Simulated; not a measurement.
# Au, Au124 defect cell, Au126 defect cell: relaxing cell and atoms, single point and relaxing the atoms, part 2 of 2

Aim: for Au, Au124 defect cell, Au126 defect cell, 4 runs in a chain (relaxing cell and atoms, single point and relaxing the atoms).

DFT PBE, scalar-relativistic, plane waves, PAW.

## 4. Relaxing the atoms: Au124 defect cell

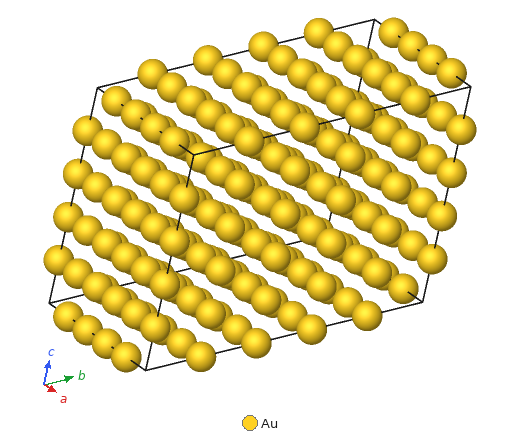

The structure of this step (gold amber).

It takes the final geometry of step 3: 1 atom is removed.

input.yaml

```yaml
crystal:
  lattice:
    - [0.0, 10.395, 10.395]
    - [10.395, 0.0, 10.395]
    - [10.395, 10.395, 0.0]
  atoms:
    - { symbol: Au, position: [0.0, 0.0, 0.2] }
    - { symbol: Au, position: [0.0, 0.0, 0.4] }
    - { symbol: Au, position: [0.0, 0.0, 0.6] }
    - { symbol: Au, position: [0.0, 0.0, 0.8] }
    - { symbol: Au, position: [0.0, 0.2, 0.0] }
    - { symbol: Au, position: [0.0, 0.2, 0.2] }
    - { symbol: Au, position: [0.0, 0.2, 0.4] }
    - { symbol: Au, position: [0.0, 0.2, 0.6] }
    - { symbol: Au, position: [0.0, 0.2, 0.8] }
    - { symbol: Au, position: [0.0, 0.4, 0.0] }
    - { symbol: Au, position: [0.0, 0.4, 0.2] }
    - { symbol: Au, position: [0.0, 0.4, 0.4] }
    - { symbol: Au, position: [0.0, 0.4, 0.6] }
    - { symbol: Au, position: [0.0, 0.4, 0.8] }
    - { symbol: Au, position: [0.0, 0.6, 0.0] }
    - { symbol: Au, position: [0.0, 0.6, 0.2] }
    - { symbol: Au, position: [0.0, 0.6, 0.4] }
    - { symbol: Au, position: [0.0, 0.6, 0.6] }
    - { symbol: Au, position: [0.0, 0.6, 0.8] }
    - { symbol: Au, position: [0.0, 0.8, 0.0] }
    - { symbol: Au, position: [0.0, 0.8, 0.2] }
    - { symbol: Au, position: [0.0, 0.8, 0.4] }
    - { symbol: Au, position: [0.0, 0.8, 0.6] }
    - { symbol: Au, position: [0.0, 0.8, 0.8] }
    - { symbol: Au, position: [0.2, 0.0, 0.0] }
    - { symbol: Au, position: [0.2, 0.0, 0.2] }
    - { symbol: Au, position: [0.2, 0.0, 0.4] }
    - { symbol: Au, position: [0.2, 0.0, 0.6] }
    - { symbol: Au, position: [0.2, 0.0, 0.8] }
    - { symbol: Au, position: [0.2, 0.2, 0.0] }
    - { symbol: Au, position: [0.2, 0.2, 0.2] }
    - { symbol: Au, position: [0.2, 0.2, 0.4] }
    - { symbol: Au, position: [0.2, 0.2, 0.6] }
    - { symbol: Au, position: [0.2, 0.2, 0.8] }
    - { symbol: Au, position: [0.2, 0.4, 0.0] }
    - { symbol: Au, position: [0.2, 0.4, 0.2] }
    - { symbol: Au, position: [0.2, 0.4, 0.4] }
    - { symbol: Au, position: [0.2, 0.4, 0.6] }
    - { symbol: Au, position: [0.2, 0.4, 0.8] }
    - { symbol: Au, position: [0.2, 0.6, 0.0] }
    - { symbol: Au, position: [0.2, 0.6, 0.2] }
    - { symbol: Au, position: [0.2, 0.6, 0.4] }
    - { symbol: Au, position: [0.2, 0.6, 0.6] }
    - { symbol: Au, position: [0.2, 0.6, 0.8] }
    - { symbol: Au, position: [0.2, 0.8, 0.0] }
    - { symbol: Au, position: [0.2, 0.8, 0.2] }
    - { symbol: Au, position: [0.2, 0.8, 0.4] }
    - { symbol: Au, position: [0.2, 0.8, 0.6] }
    - { symbol: Au, position: [0.2, 0.8, 0.8] }
    - { symbol: Au, position: [0.4, 0.0, 0.0] }
    - { symbol: Au, position: [0.4, 0.0, 0.2] }
    - { symbol: Au, position: [0.4, 0.0, 0.4] }
    - { symbol: Au, position: [0.4, 0.0, 0.6] }
    - { symbol: Au, position: [0.4, 0.0, 0.8] }
    - { symbol: Au, position: [0.4, 0.2, 0.0] }
    - { symbol: Au, position: [0.4, 0.2, 0.2] }
    - { symbol: Au, position: [0.4, 0.2, 0.4] }
    - { symbol: Au, position: [0.4, 0.2, 0.6] }
    - { symbol: Au, position: [0.4, 0.2, 0.8] }
    - { symbol: Au, position: [0.4, 0.4, 0.0] }
    - { symbol: Au, position: [0.4, 0.4, 0.2] }
    - { symbol: Au, position: [0.4, 0.4, 0.4] }
    - { symbol: Au, position: [0.4, 0.4, 0.6] }
    - { symbol: Au, position: [0.4, 0.4, 0.8] }
    - { symbol: Au, position: [0.4, 0.6, 0.0] }
    - { symbol: Au, position: [0.4, 0.6, 0.2] }
    - { symbol: Au, position: [0.4, 0.6, 0.4] }
    - { symbol: Au, position: [0.4, 0.6, 0.6] }
    - { symbol: Au, position: [0.4, 0.6, 0.8] }
    - { symbol: Au, position: [0.4, 0.8, 0.0] }
    - { symbol: Au, position: [0.4, 0.8, 0.2] }
    - { symbol: Au, position: [0.4, 0.8, 0.4] }
    - { symbol: Au, position: [0.4, 0.8, 0.6] }
    - { symbol: Au, position: [0.4, 0.8, 0.8] }
    - { symbol: Au, position: [0.6, 0.0, 0.0] }
    - { symbol: Au, position: [0.6, 0.0, 0.2] }
    - { symbol: Au, position: [0.6, 0.0, 0.4] }
    - { symbol: Au, position: [0.6, 0.0, 0.6] }
    - { symbol: Au, position: [0.6, 0.0, 0.8] }
    - { symbol: Au, position: [0.6, 0.2, 0.0] }
    - { symbol: Au, position: [0.6, 0.2, 0.2] }
    - { symbol: Au, position: [0.6, 0.2, 0.4] }
    - { symbol: Au, position: [0.6, 0.2, 0.6] }
    - { symbol: Au, position: [0.6, 0.2, 0.8] }
    - { symbol: Au, position: [0.6, 0.4, 0.0] }
    - { symbol: Au, position: [0.6, 0.4, 0.2] }
    - { symbol: Au, position: [0.6, 0.4, 0.4] }
    - { symbol: Au, position: [0.6, 0.4, 0.6] }
    - { symbol: Au, position: [0.6, 0.4, 0.8] }
    - { symbol: Au, position: [0.6, 0.6, 0.0] }
    - { symbol: Au, position: [0.6, 0.6, 0.2] }
    - { symbol: Au, position: [0.6, 0.6, 0.4] }
    - { symbol: Au, position: [0.6, 0.6, 0.6] }
    - { symbol: Au, position: [0.6, 0.6, 0.8] }
    - { symbol: Au, position: [0.6, 0.8, 0.0] }
    - { symbol: Au, position: [0.6, 0.8, 0.2] }
    - { symbol: Au, position: [0.6, 0.8, 0.4] }
    - { symbol: Au, position: [0.6, 0.8, 0.6] }
    - { symbol: Au, position: [0.6, 0.8, 0.8] }
    - { symbol: Au, position: [0.8, 0.0, 0.0] }
    - { symbol: Au, position: [0.8, 0.0, 0.2] }
    - { symbol: Au, position: [0.8, 0.0, 0.4] }
    - { symbol: Au, position: [0.8, 0.0, 0.6] }
    - { symbol: Au, position: [0.8, 0.0, 0.8] }
    - { symbol: Au, position: [0.8, 0.2, 0.0] }
    - { symbol: Au, position: [0.8, 0.2, 0.2] }
    - { symbol: Au, position: [0.8, 0.2, 0.4] }
    - { symbol: Au, position: [0.8, 0.2, 0.6] }
    - { symbol: Au, position: [0.8, 0.2, 0.8] }
    - { symbol: Au, position: [0.8, 0.4, 0.0] }
    - { symbol: Au, position: [0.8, 0.4, 0.2] }
    - { symbol: Au, position: [0.8, 0.4, 0.4] }
    - { symbol: Au, position: [0.8, 0.4, 0.6] }
    - { symbol: Au, position: [0.8, 0.4, 0.8] }
    - { symbol: Au, position: [0.8, 0.6, 0.0] }
    - { symbol: Au, position: [0.8, 0.6, 0.2] }
    - { symbol: Au, position: [0.8, 0.6, 0.4] }
    - { symbol: Au, position: [0.8, 0.6, 0.6] }
    - { symbol: Au, position: [0.8, 0.6, 0.8] }
    - { symbol: Au, position: [0.8, 0.8, 0.0] }
    - { symbol: Au, position: [0.8, 0.8, 0.2] }
    - { symbol: Au, position: [0.8, 0.8, 0.4] }
    - { symbol: Au, position: [0.8, 0.8, 0.6] }
    - { symbol: Au, position: [0.8, 0.8, 0.8] }
scf:
  occupations: { method: methfessel_paxton, width: 0.1 }
output:
  forces: true
  stress: false
  eigenvalues: true
hamiltonian:
  xc: pbe
kpoints:
  mp_grid: { grid: [3, 3, 3] }
relax:
  f_tol: 0.02
  adjacent_minimum: "off"
```

On the command line:

```bash
$ dft run input.yaml --threads 8 --pin off --max-ram 32768MiB --backend cpu --events-out ev --progress --plain --runs-dir out
```

The log of the run:

```text
Warning: RAYON_NUM_THREADS=8 ignored (pool sized by the plan → 8); use --threads N
Engine: dft, x86_64-unknown-linux-gnu
Pseudopotentials: kind: paw
Pseudopotential: Au, paw, valence charge 19, recommended cutoff 420 eV (normal), Au.paw
Functional definition: PBE
  parameter kappa = 0.804
  parameter beta = 0.06672455060314922
  exchange = pbe_x(kappa = kappa, mu = beta*pi^2/3)
  correlation = pbe_c(beta = beta)
Crystal: 124 atoms, lattice volume = 2246.485 Å³
Basis set: ecut = 420 eV, 43895 PW (Γ), exchange–correlation on 200×200×200 points (8 copies of the dense FFT grid, shifted against one another)
Bands: 1414, of which v1, the nominal top of the filled ones, is band 1178 counted from 1 (1177 counted from 0)
Symmetry: 48 space group operations
Space group: Fm-3m (ITA 225), of the structure as read, at distance tolerance 1.3e-4 Å
k-points: 4 of 27
Non-local potential: Au, projectors of the file, l = 0: 3, l = 1: 2, l = 2: 2, l = 3: 1
PAW form: soft (Blöchl's): semilocal exchange-correlation on the pseudo side does not see the compensation charge
PAW one-centre angular grid: Au, 590 points (default); XC on 64 Gauss nodes
Initial density: superposition of atomic densities (neutral atoms: chi_scale 0, normalization atom), corrected by the library's trained network
Initial wavefunctions: pseudopotential atomic-orbital guess
Functional: x = pbe(κ = 0.804, μ = 0.2195149727645171), c = pbe(β = 0.06672455060314922)
SCF iter   1: F=—  HF=-1630516.054038 eV  |F-HF|=—  |Δ(HF+E_count)|=         —  Δρ=1.59e-3  dr2=9.04e-2  ethr=1.77e-3  ⟨swp⟩=4.8  Hψ=18434  notcnv=0  defer=299
preconditioner: auto → Kerker (q_TF=auto, 2.750 Å⁻¹)  [metal: Δε(μ)=0.022 eV  Ē_g=9.951 eV  σ=0.100 eV  W_gap=0.19  n_scr=748 (ndim 8)  ℏωp=28.9 eV  f_vac=0.004  D(μ)=54.94/eV (n_scr^D=338)]
SCF iter   2: F=—  HF=-1630516.098978 eV  |F-HF|=—  |Δ(HF+E_count)|=   4.49e-2  S|Δr|=    0.00e0  Δρ=8.98e-4  dr2=4.60e-2  ethr=3.84e-6  ⟨swp⟩=2.0  Hψ=9237  notcnv=0  defer=460
SCF iter   3: F=—  HF=-1630516.107501 eV  |F-HF|=—  |Δ(HF+E_count)|=   8.52e-3  S|Δr|=    0.00e0  Δρ=1.47e-4  dr2=8.39e-3  ethr=1.95e-6  ⟨swp⟩=2.0  Hψ=7513  notcnv=0  defer=460
SCF iter   4: F=—  HF=-1630516.107783 eV  |F-HF|=—  |Δ(HF+E_count)|=   2.82e-4  S|Δr|=    0.00e0  Δρ=1.32e-4  dr2=1.30e-3  ethr=3.56e-7  ⟨swp⟩=2.0  Hψ=7027  notcnv=0  defer=460
SCF iter   5: F=—  HF=-1630516.107908 eV  |F-HF|=—  |Δ(HF+E_count)|=   1.25e-4  S|Δr|=    0.00e0  Δρ=3.61e-5  dr2=1.18e-4  ethr=5.51e-8  ⟨swp⟩=2.0  Hψ=7330  notcnv=0  defer=460
SCF iter   6: F=—  HF=-1630516.107911 eV  |F-HF|=—  |Δ(HF+E_count)|=   2.37e-6  S|Δr|=    0.00e0  Δρ=1.69e-5  dr2=2.30e-5  ethr=4.99e-9  ⟨swp⟩=2.0  Hψ=7335  notcnv=0  defer=460
SCF iter   7: F=-1630516.107912 eV  HF=-1630516.107913 eV  |F-HF|=2.69e-7  |Δ(HF+E_count)|=   2.07e-6  S|Δr|=    0.00e0  Δρ=9.27e-6  dr2=5.71e-6  ethr=4.24e-10  ⟨swp⟩=10.5  Hψ=25697  notcnv=0
SCF 1 converged in 7 iterations: F = -1630516.107912 eV  dr2 = 5.71e-6
relax step   1: F+E_penalty+E_count = -1630516.10791244 eV  Δ(F+E_penalty+E_count) = +0.000e0 eV  max|allowed force component| = 2.199e-1 eV/Å  Δτ_max = 0.0000 Å  (7 SCF iters, dr2 threshold 1.00e-5 eV, accepted)
[... 12 lines left out ...]
relax step   2: F+E_penalty+E_count = -1630516.09159175 eV  Δ(F+E_penalty+E_count) = +1.632e-2 eV  max|allowed force component| = 2.487e-1 eV/Å  Δτ_max = 0.1169 Å  (7 SCF iters, dr2 threshold 3.02e-6 eV, rejected (line search))
[... 11 lines left out ...]
relax step   3: F+E_penalty+E_count = -1630516.23824230 eV  Δ(F+E_penalty+E_count) = -1.303e-1 eV  max|allowed force component| = 1.567e-2 eV/Å  Δτ_max = 0.0570 Å  (9 SCF iters, accepted)
SCF converged after 9 iterations
Stability not checked: this state was not tested for a lower state beside it, because cold or Methfessel-Paxton smearing, or corrected tetrahedra, fill the levels in a way that the test cannot read (fill_not_monotonic; see scf.lower_state_search)
Free energy (F): -1630516.238242 eV
Harris-Foulkes:  -1630516.238242 eV  (|F-HF|=8.38e-9)
[... 221 lines left out ...]
    - { symbol: Au, position: [0.3999716282631034, 0.80008511521069, 0.3999716282631033] }
    - { symbol: Au, position: [0.3996123283160259, 0.8001989586709858, 0.6003876716839741] }
    - { symbol: Au, position: [0.39888296021773484, 0.8006055228766229, 0.800605522876623] }
    - { symbol: Au, position: [0.6002869509156791, 0.0, 0.0] }
    - { symbol: Au, position: [0.601117039782265, 9.400597098052632e-5, 0.1993944771233772] }
    - { symbol: Au, position: [0.6002869509156791, 0.0, 0.39971304908432087] }
    - { symbol: Au, position: [0.5999480901607326, 1.640003859859629e-5, 0.5999480901607326] }
    - { symbol: Au, position: [0.5999480901607325, 1.640003859870731e-5, 0.8000874196399361] }
    - { symbol: Au, position: [0.601117039782265, 0.1993944771233772, 9.400597098052632e-5] }
    - { symbol: Au, position: [0.601117039782265, 0.1993944771233772, 0.1993944771233772] }
    - { symbol: Au, position: [0.6003876716839741, 0.19980104132901433, 0.39961232831602583] }
    - { symbol: Au, position: [0.6000283717368966, 0.19991488478930997, 0.6000283717368966] }
    - { symbol: Au, position: [0.600387671683974, 0.19980104132901438, 0.8001989586709857] }
    - { symbol: Au, position: [0.6002869509156791, 0.3997130490843209, 0.0] }
    - { symbol: Au, position: [0.6003876716839741, 0.3996123283160259, 0.19980104132901433] }
    - { symbol: Au, position: [0.600129221292372, 0.399870778707628, 0.399870778707628] }
    - { symbol: Au, position: [0.600129221292372, 0.399870778707628, 0.6001292212923719] }
    - { symbol: Au, position: [0.6003876716839741, 0.3996123283160259, 0.8001989586709857] }
    - { symbol: Au, position: [0.5999480901607326, 0.5999480901607326, 1.640003859859629e-5] }
    - { symbol: Au, position: [0.6000283717368966, 0.6000283717368966, 0.19991488478930997] }
    - { symbol: Au, position: [0.600129221292372, 0.600129221292372, 0.399870778707628] }
    - { symbol: Au, position: [0.6000283717368966, 0.6000283717368966, 0.6000283717368966] }
    - { symbol: Au, position: [0.5999480901607326, 0.5999480901607326, 0.8000874196399361] }
    - { symbol: Au, position: [0.5999480901607325, 0.8000874196399362, 1.640003859870731e-5] }
    - { symbol: Au, position: [0.600387671683974, 0.8001989586709859, 0.19980104132901433] }
    - { symbol: Au, position: [0.6003876716839741, 0.8001989586709858, 0.3996123283160258] }
    - { symbol: Au, position: [0.5999480901607326, 0.8000874196399361, 0.5999480901607326] }
    - { symbol: Au, position: [0.5996901570131498, 0.8001032809956169, 0.8001032809956169] }
    - { symbol: Au, position: [0.8038751356737558, 0.0, 0.0] }
    - { symbol: Au, position: [0.8038751356737559, -1.1102230246251565e-16, 0.19612486432624437] }
    - { symbol: Au, position: [0.8006055228766229, -9.40059709804153e-5, 0.39888296021773484] }
    - { symbol: Au, position: [0.8000874196399362, 1.640003859870731e-5, 0.5999480901607326] }
    - { symbol: Au, position: [0.8006055228766229, -9.40059709804153e-5, 0.8006055228766229] }
    - { symbol: Au, position: [0.8038751356737559, 0.19612486432624432, -1.1102230246251565e-16] }
    - { symbol: Au, position: [0.8010302839096896, 0.19896971609031067, 0.19896971609031067] }
    - { symbol: Au, position: [0.8001989586709859, 0.19980104132901438, 0.3996123283160259] }
    - { symbol: Au, position: [0.8001989586709859, 0.19980104132901438, 0.6003876716839741] }
    - { symbol: Au, position: [0.8010302839096894, 0.19896971609031078, 0.8010302839096893] }
    - { symbol: Au, position: [0.8006055228766229, 0.39888296021773484, -9.40059709804153e-5] }
    - { symbol: Au, position: [0.8001989586709859, 0.39961232831602583, 0.19980104132901444] }
    - { symbol: Au, position: [0.80008511521069, 0.3999716282631034, 0.3999716282631033] }
    - { symbol: Au, position: [0.8001989586709858, 0.3996123283160259, 0.6003876716839741] }
    - { symbol: Au, position: [0.8006055228766229, 0.39888296021773484, 0.800605522876623] }
    - { symbol: Au, position: [0.8000874196399362, 0.5999480901607325, 1.640003859870731e-5] }
    - { symbol: Au, position: [0.8001989586709859, 0.600387671683974, 0.19980104132901433] }
    - { symbol: Au, position: [0.8001989586709858, 0.6003876716839741, 0.3996123283160258] }
    - { symbol: Au, position: [0.8000874196399361, 0.5999480901607326, 0.5999480901607326] }
    - { symbol: Au, position: [0.8001032809956169, 0.5996901570131498, 0.8001032809956169] }
    - { symbol: Au, position: [0.8006055228766229, 0.8006055228766229, -9.40059709804153e-5] }
    - { symbol: Au, position: [0.8010302839096894, 0.8010302839096894, 0.19896971609031078] }
    - { symbol: Au, position: [0.8006055228766229, 0.8006055228766229, 0.39888296021773484] }
    - { symbol: Au, position: [0.8001032809956169, 0.8001032809956169, 0.5996901570131498] }
    - { symbol: Au, position: [0.8001032809956169, 0.8001032809956169, 0.8001032809956169] }
```

Wall time 23 min (8 threads of Intel Xeon Platinum 8259CL at 2.50GHz (Skylake/Cascade Lake), shared host); peak memory 15 GiB.

Relaxation path:

```
step  E - E(step 1) (eV/cell)  largest force component (eV/Å)
   1                   0.0000                          0.2199
   2                   0.0163                          0.2487
   3                  -0.1303                          0.0157
```

Step 1 is the start. Step 2 was tried and not accepted.

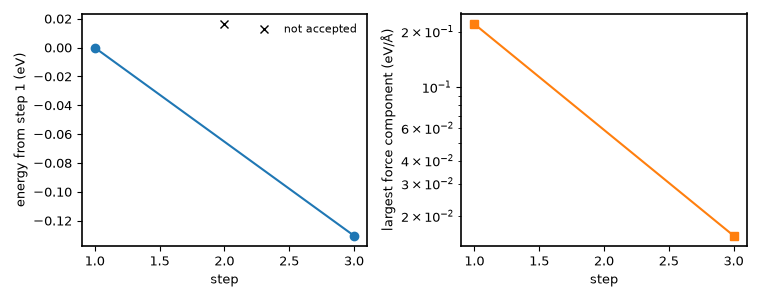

Energy and largest force along the relaxation.

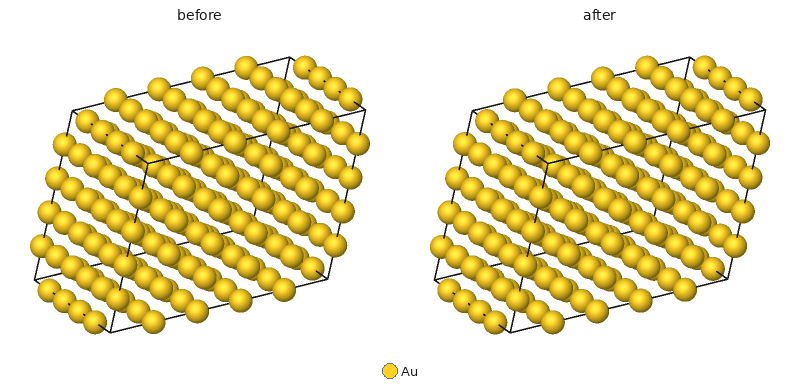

Before and after, at one scale. The change is too small to see at this scale.

## 5. Relaxing the atoms

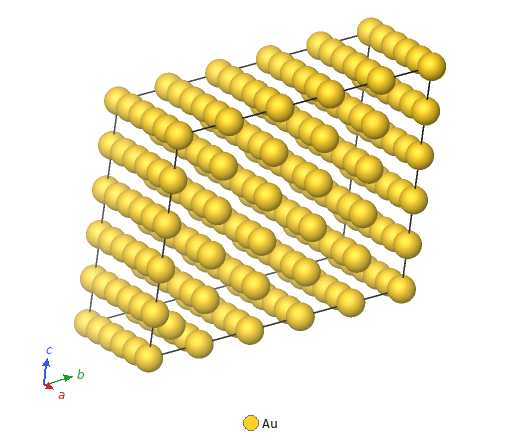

The structure of this step (gold amber).

It takes the final geometry of step 3: Au added.

input.yaml: that of step 4 with these lines changed.

```diff
@@ -6,2 +6,3 @@
   atoms:
+    - { symbol: Au, position: [0.0, 0.0, 0.0] }
     - { symbol: Au, position: [0.0, 0.0, 0.2] }
@@ -130,2 +131,3 @@
     - { symbol: Au, position: [0.8, 0.8, 0.8] }
+    - { symbol: Au, position: [-0.1, 0.1, 0.1] }
 scf:
@@ -143 +145,2 @@
   adjacent_minimum: "off"
+  escape_saddle: false
```

On the command line:

```bash
$ dft run input.yaml --threads 8 --pin off --max-ram 32768MiB --backend cpu --events-out ev --progress --plain --runs-dir out
```

The log of the run, shortened:

```text
Warning: RAYON_NUM_THREADS=8 ignored (pool sized by the plan → 8); use --threads N
[...]
[... 3 set-up lines as earlier in the session ...]
[...]
Crystal: 126 atoms, lattice volume = 2246.485 Å³
Basis set: ecut = 420 eV, 43895 PW (Γ), exchange–correlation on 200×200×200 points (8 copies of the dense FFT grid, shifted against one another)
Bands: 1437, of which v1, the nominal top of the filled ones, is band 1197 counted from 1 (1196 counted from 0)
[... 2 set-up lines as earlier in the session ...]
k-points: 4 of 27
[...]
SCF iter   1: F=—  HF=-1656791.272504 eV  |F-HF|=—  |Δ(HF+E_count)|=         —  Δρ=3.00e-3  dr2=3.55e-1  ethr=1.77e-3  ⟨swp⟩=5.0  Hψ=19954  notcnv=0  defer=304
[...]
    - { symbol: Au, position: [0.801022185714305, 0.40937207755571525, 0.7906279224442846] }
    - { symbol: Au, position: [0.7984360788659319, 0.6018454472603763, -0.0015639211340682246] }
    - { symbol: Au, position: [0.800604860293795, 0.5999999999999999, 0.19939513970620526] }
    - { symbol: Au, position: [0.7991181895870487, 0.5986395886501648, 0.40112111088139335] }
    - { symbol: Au, position: [0.8006048602937949, 0.6, 0.6000000000000001] }
    - { symbol: Au, position: [0.798436078865932, 0.6018454472603761, 0.8012823950077602] }
    - { symbol: Au, position: [0.7984360788659322, 0.8012823950077601, -0.0015639211340682246] }
    - { symbol: Au, position: [0.801022185714305, 0.7906279224442847, 0.19897781428569528] }
    - { symbol: Au, position: [0.801022185714305, 0.7906279224442847, 0.40937207755571525] }
    - { symbol: Au, position: [0.798436078865932, 0.8012823950077602, 0.6018454472603761] }
    - { symbol: Au, position: [0.800129120329988, 0.7999569598900041, 0.799956959890004] }
    - { symbol: Au, position: [-0.1, 0.1, 0.1] }
```

Wall time 37 min (8 threads of Intel Xeon Platinum 8259CL at 2.50GHz (Skylake/Cascade Lake), shared host); peak memory 15 GiB.

The steps of the relaxation:

| step | energy from step 1 (eV/cell) | largest force component (eV/Å) |
| --- | --- | --- |
| 1 | 0.0000 | 19.5530 |
| 2 | -14.6892 | 6.9926 |
| 3 | -19.0277 | 2.8523 |
| 4 | -20.5407 | 0.0329 |
| 5 | -20.5408 | 0.0330 |
| 6 | -20.5418 | 0.0054 |

Step 1 is the start.

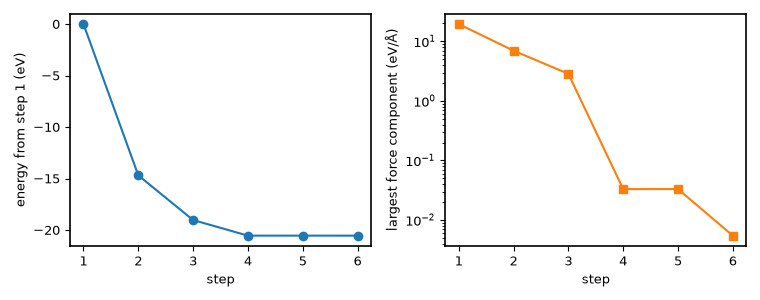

Energy and largest force along the relaxation.

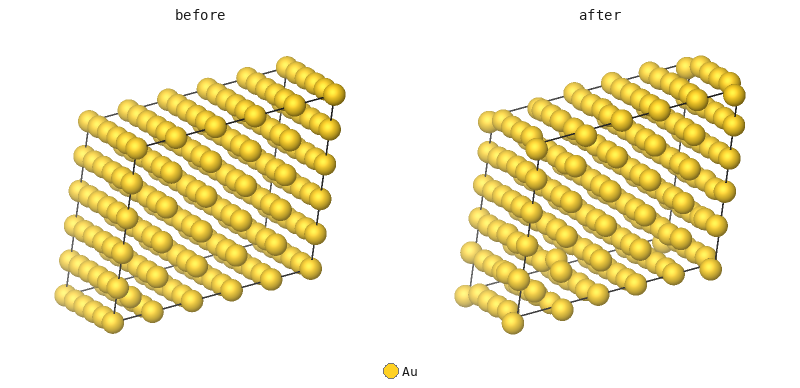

Before and after, at one scale.

## 6. Summary of results

The summary covers parts 1 to 2.

```
step             system    k mesh   energy (eV)  gap on the mesh (eV)     time
   2                 Au  20×20×20    -13149.329                  0.00    2.8 s
   3                 Au     3×3×3  -1643665.815                  0.00  5.9 min
   4  Au124 defect cell     3×3×3  -1630516.233                  0.00   23 min
   5  Au126 defect cell     3×3×3  -1656811.782                  0.00   37 min
```

Totals of different systems or levels have different zeros; only balanced differences at one level mean anything.

| quantity | value |
| --- | --- |
| relaxed cell, step 2 (conventional) | a = 4.158 Å, b = 4.158 Å, c = 4.158 Å, α = 90.00°, β = 90.00°, γ = 90.00° |

In words: Measured lattice constant a of Au: 4.078 Å (298 K; quoted in “Mechanisms for carbon adsorption on Au(110)-(2*1): A work function analysis”, 2018, arxiv:1805.06931). This calculation gives 4.158 Å (+2.0 %). That is the cell relaxed with PBE, without thermal expansion or zero-point motion. The runs treat Au without spin-orbit coupling.
